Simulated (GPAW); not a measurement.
System: a slab of MoS₂, 6 atoms in the cell.

```cif
data_structure
_symmetry_space_group_name_H-M 'P 1'
_symmetry_Int_Tables_number 1
_cell_length_a 3.1845
_cell_length_b 3.1845
_cell_length_c 21.6705
_cell_angle_alpha 90.000
_cell_angle_beta 90.000
_cell_angle_gamma 120.000
_cell_volume 190.32
loop_
_atom_site_label
_atom_site_type_symbol
_atom_site_fract_x
_atom_site_fract_y
_atom_site_fract_z
_atom_site_occupancy
Mo1 Mo 0.33333 0.66667 0.85116 1
Mo2 Mo 0.66667 0.33333 0.14884 1
S1 S 0.66667 0.33333 0.77963 1
S2 S 0.33333 0.66667 0.22037 1
S3 S 0.33333 0.66667 0.07725 1
S4 S 0.66667 0.33333 0.92275 1
```

Method: PBEsol, PAW data sets generated in the run's folder for this functional, spin-orbit coupling, no magnetisation, 6×6×1 k mesh, 600 eV cutoff, Fermi-Dirac smearing of 0.05 eV (GPAW).

What does the calculation give for the electronic structure? The path is Γ–M–K–Γ|A–L–H–A|L–M|K–H.

A semiconductor. The gap along this path is 1.22 eV and indirect, from the valence-band top at Γ to the conduction-band bottom at K; the smallest direct gap is 1.56 eV, at K. The top valence band spans 1.3 eV and the lowest conduction band 1.1 eV. The direct gaps are 1.56 eV at K, 2.81 eV at M and 2.81 eV at L.

The k mesh is coarse. Spin-orbit coupling was added after a scalar SCF, so levels and gaps hold it while energy, forces, pressure and moments don't. This program's spin-orbit splittings come out too wide for heavy elements. Semilocal functionals such as this one usually understate gaps.

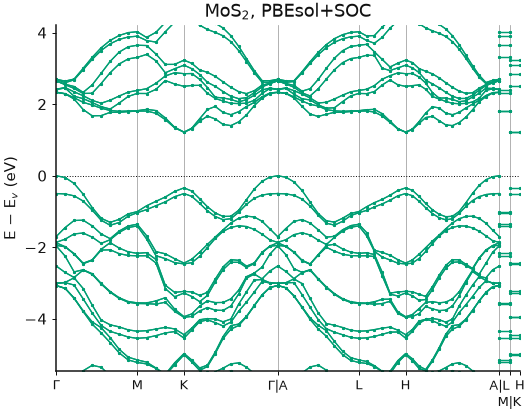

Band structure. Energies are counted from the top of the valence band.

Timing: the PBEsol band structure behind this (6 atoms in its input) took 5.9 min of wall time on one thread of Arm Neoverse V2. The host was shared, so the time is rough.
